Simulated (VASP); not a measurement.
# HfS₂: density of states

HfS₂ (space group P3̄m1, No. 164), a = 3.647 Å and c = 6.614 Å. Computed with PBE in VASP (9 × 9 × 5 k-points). The cell was relaxed with PBE. Without dispersion forces it leaves the layers too far apart. Zero is the top of the valence band.

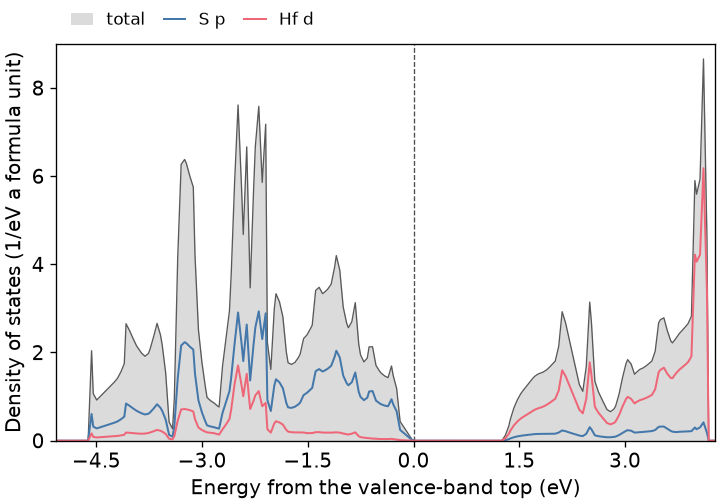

A gap of 1.28 eV parts the filled from the empty states on this mesh. A run along a band path gives 1.25 eV. From about −4.6 eV up to zero the filled states follow one another without a break and hold 12 electrons a formula unit; taken together they are mainly S p (about 40 %). The run's other 10 electrons a formula unit lie deeper. In the first eV above the gap the states are mainly Hf d (about 50 %). Gaps from PBE tend to be too small. The curves by orbital and the shares of the total count only what lies inside spheres round the atoms; the rest lies between them. Spin–orbit coupling is left out.

The run (VASP, SCF and DOS, PBE, HfS2, 3 atoms, k-mesh 9×9×5, cutoff 400 eV) took 47 s on 2 MPI ranks of AMD EPYC 7R43 (Zen 3), shared host.
